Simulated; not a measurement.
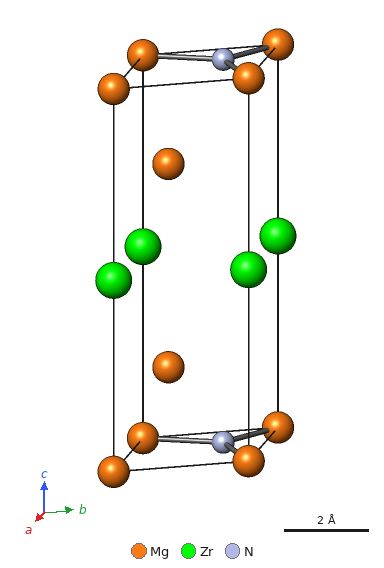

This ball-and-stick model is shown slightly off an axis. One conventional unit cell is framed, with atoms on its boundary repeated. Cell: a = 3.38 Å, b = 3.38 Å, c = 9.41 Å, α = 90.00°, β = 90.00°, γ = 120.00°.

The structure was taken from a structure type filled with these elements by a generator (whether the compound takes this form wasn't checked). Earlier steps of the study, as a rule a relaxation of our own, may have changed the cell and positions, so they can lie some per cent off the listed ones. An electronic-structure calculation with the program was run on it.

What can be read from this drawing?

The formula is Mg$_{3}$ZrN. The lattice is primitive hexagonal and the space group P-6m2 (No. 187). Atoms per cell: 5 (3 Mg, 1 Zr, 1 N). N is linked to three Mg in a trigonal planar arrangement at about 2.0 Å. Mg takes two kinds of site: 2i with no bonds drawn; 1a with three N in a trigonal planar arrangement at about 2.0 Å. Not all metal-metal contacts are counted. The bonds build MgN layers parallel to (001); some Mg and Zr atoms stand without bonds in the drawing.

Electronic-structure method: DFT PBE, scalar-relativistic, plane waves, PAW. Parameters: plane-wave cutoff 420 eV, Brillouin-zone sampling on a 12×12×4 mesh, Gaussian smearing of 0.1 eV, no spin polarisation.

Is the electronic structure metallic or gapped?

A metal: bands cross the Fermi level.

List the Bader charges.

Mg +0.88 to +1.57 e; Zr -0.88 e; N -2.45 e.

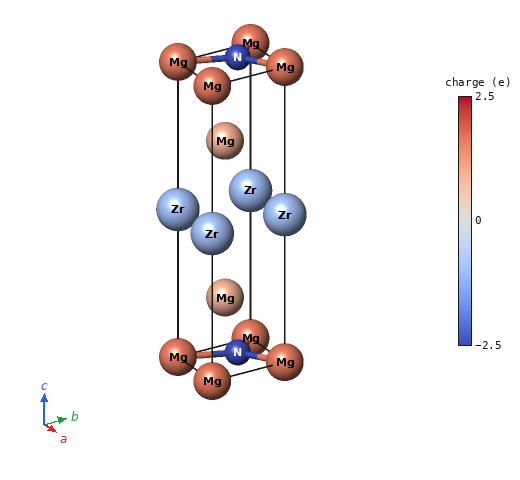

The atoms coloured by those charges. The run's cell of 5 atoms is drawn.

Can this geometry be taken as optimised?

Yes. All forces vanish to within 0.01 eV/Å. The pressure is 0.0 GPa, close to zero.

The PBE single point behind this (5 atoms in its input) needed 1.9 min of wall time on one thread of Arm Neoverse V1, with a peak memory of 0.52 GiB. Launch command: `dft run input.yaml --threads 1 --pin off --max-ram 2560MiB --backend cpu --events-out ev --progress --plain --runs-dir out`. The host was shared with other jobs. The program was a development build.
